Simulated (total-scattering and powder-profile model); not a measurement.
# Ge: G(r) from the crystal structure

Germanium (space group Fd3̄m, No. 227), with a = 5.658 Å. G(r) = 4πr(ρ(r) − ρ₀) was simulated for X-rays from the atoms' positions and thermal motion, cut at Q = 27 Å⁻¹ as a measurement would be.

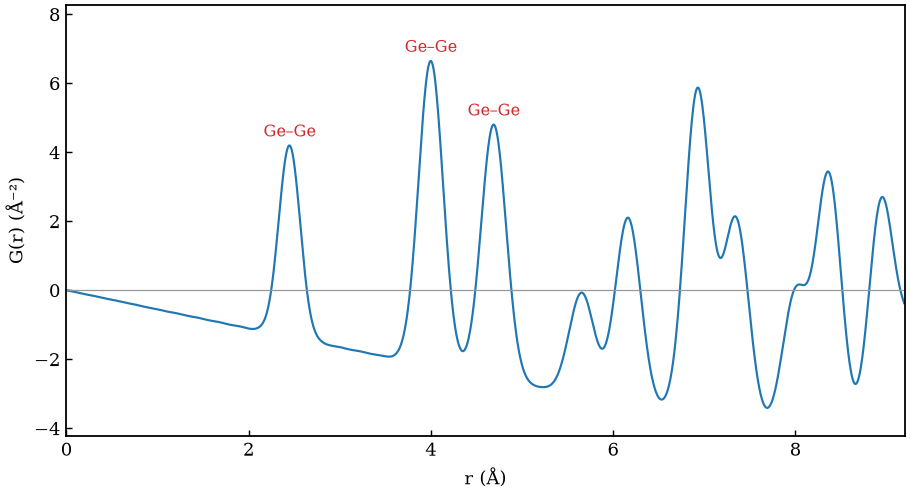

Ge–Ge pairs make the first peak, at 2.45 Å. In the structure Ge has four Ge neighbours at 2.45 Å. Next come Ge–Ge pairs at 4.00 Å. Below the first distance there are no pairs, so G(r) falls along −4πρ₀r, here with ρ₀ = 0.044 atoms/Å³.

| pair | distance (Å) | neighbours per first atom |
| --- | --- | --- |
| Ge–Ge | 2.45 | 4 |
| Ge–Ge | 4.00 | 12 |
| Ge–Ge | 4.69 | 12 |
| Ge–Ge | 5.66 | 6 |
